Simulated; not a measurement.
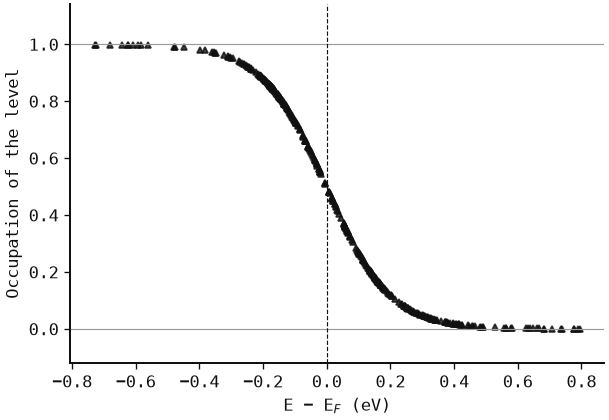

Occupations of the one-electron levels of the k mesh against their energy, from a run on NdH₂, space group Fm-3m (No. 225), 3 atoms in the cell, with the program.

Question: Name the smearing function and its width.

Answer: Fermi-Dirac smearing with a width of 0.1 eV. The occupations stay between 0 and 1 and have long exponential tails; the slope at the Fermi level is 1/(4 × width).

The run behind this (3 atoms in its input) took 18 s on one thread of Arm Neoverse V2. The host was shared, and the program was a development build.
